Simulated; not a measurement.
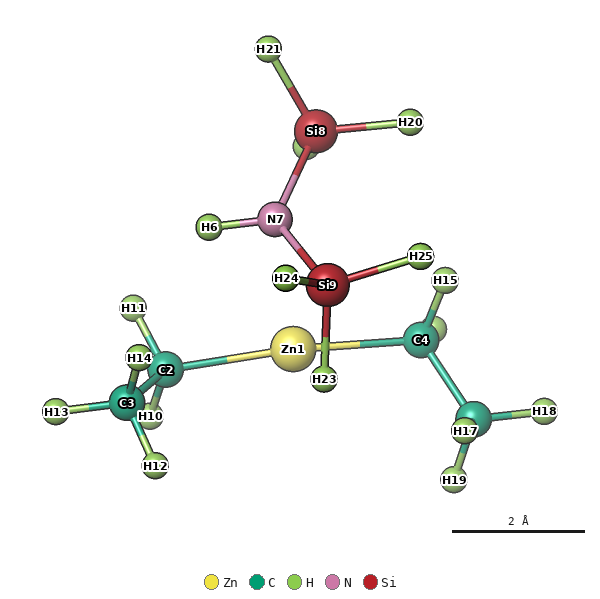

*The input geometry (ball-and-stick view, seen at a tilt; atoms are numbered from 1 in the order of the input). Sticks mark near contacts.*

Bond lengths as drawn: C–C 1.53 Å, C–H 1.09 to 1.10 Å, C–Zn 1.97 Å, H–N 1.01 Å, H–Si 1.48 to 1.49 Å and N–Si 1.73 Å.

# C₄H₁₇NSi₂Zn: single-point calculation

System: C₄H₁₇NSi₂Zn.
Method: RKS PBE-D4/def2-TZVPP.

The geometry is the reactant side of a reaction. The reaction was set up to form Zn1–N7 and C2–H6 and to break Zn1–C2 and H6–N7 (atoms counted from 1 in the order of the input); sticks are drawn by distance alone. The geometry comes from this level: PBE0-D4/def2-TZVP.

Input file:
```yaml
crystal:
  periodic: [false, false, false]
  atoms:
    - {symbol: Zn, position_ang: [0.266414, -1.101994, -0.299166]}
    - {symbol: C, position_ang: [2.049830, -0.866723, -1.099551]}
    - {symbol: C, position_ang: [2.224345, 0.336531, -2.024196]}
    - {symbol: C, position_ang: [-1.513572, -1.588896, 0.387601]}
    - {symbol: C, position_ang: [-2.634467, -1.577138, -0.650494]}
    - {symbol: H, position_ang: [1.481720, 1.375201, 0.688000]}
    - {symbol: N, position_ang: [0.538788, 1.299687, 1.048441]}
    - {symbol: Si, position_ang: [0.416341, 0.712981, 2.674883]}
    - {symbol: Si, position_ang: [-0.686854, 2.010822, 0.052166]}
    - {symbol: H, position_ang: [2.297252, -1.782807, -1.647702]}
    - {symbol: H, position_ang: [2.780561, -0.819026, -0.281769]}
    - {symbol: H, position_ang: [1.549040, 0.290631, -2.882813]}
    - {symbol: H, position_ang: [3.242978, 0.413984, -2.420883]}
    - {symbol: H, position_ang: [2.015657, 1.288821, -1.523269]}
    - {symbol: H, position_ang: [-1.776655, -0.926636, 1.220851]}
    - {symbol: H, position_ang: [-1.431533, -2.587905, 0.831984]}
    - {symbol: H, position_ang: [-2.770355, -0.585770, -1.092855]}
    - {symbol: H, position_ang: [-3.599716, -1.869234, -0.221406]}
    - {symbol: H, position_ang: [-2.432310, -2.265526, -1.476286]}
    - {symbol: H, position_ang: [-0.996540, 0.854601, 3.097940]}
    - {symbol: H, position_ang: [1.301613, 1.484578, 3.587842]}
    - {symbol: H, position_ang: [0.822419, -0.717751, 2.753924]}
    - {symbol: H, position_ang: [-0.846485, 1.236935, -1.213689]}
    - {symbol: H, position_ang: [-0.339710, 3.407813, -0.320056]}
    - {symbol: H, position_ang: [-1.958763, 1.976921, 0.810603]}
basis:
  gaussian: {orbitals: def2-TZVPP}
hamiltonian: {xc: pbe, dispersion: d4}
```

Machine: 4 CPU threads and a GPU, shared host.

Run as:
```bash
dft run in.yaml --threads 4 --pin off --events-out ev --progress --plain --max-ram 66560MiB --backend cuda --devices 0, --max-vram 37GiB
```

Output:
```
Functional definition: PBE
  name "PBE"
  cite "Perdew, Burke & Ernzerhof, Phys. Rev. Lett. 77, 3865 (1996) doi:10.1103/PhysRevLett.77.3865"
  parent pbe
  parameter kappa = 0.804
  parameter beta = 0.06672455060314922
  exchange = pbe_x(kappa = kappa, mu = beta*pi^2/3)
  correlation = pbe_c(beta = beta)
2953 factors; their error is unknown
mean field evaluation 1: about -70030.5731 eV, gradient 1.4e2 eV
mean field evaluation 2: about -69895.7072 eV, gradient 2.9e2 eV
mean field evaluation 4: about -70069.1332 eV, gradient 2.2e1 eV
mean field evaluation 8: about -70069.9824 eV, gradient 2.5e-1 eV
mean field evaluation 16: about -70069.9050 eV, gradient 8.3e-4 eV
mean field -70069.90504802 eV, -2575.0215154274 hartree, gradient 4.8e-5 eV, S^2 0.000000; 0 other end points of the search recorded, 0 dependent functions left out
reference -70069.90511730 eV, -2575.0215179732 hartree; 53, 53 occupied and 488, 488 virtual orbitals, 2953 factors
Total energy: -70070.59903542 eV, -2575.0470189936 hartree
```

Key numbers:

| quantity | value |
| --- | --- |
| outcome | converged |
| total energy | −70070.5990 eV |
| mean-field energy | −70069.9051 eV |
| dispersion energy | −0.6939 eV |
| SCF solution under orbital rotations | stable |
| wall time | 11 s (CPU time 11 s) |
| peak memory | 1.5 GiB |

Hardware used: one NVIDIA H100 GPU, with 4 threads of AMD EPYC 7R13. The machine and GPU were shared, and the program was a development build.
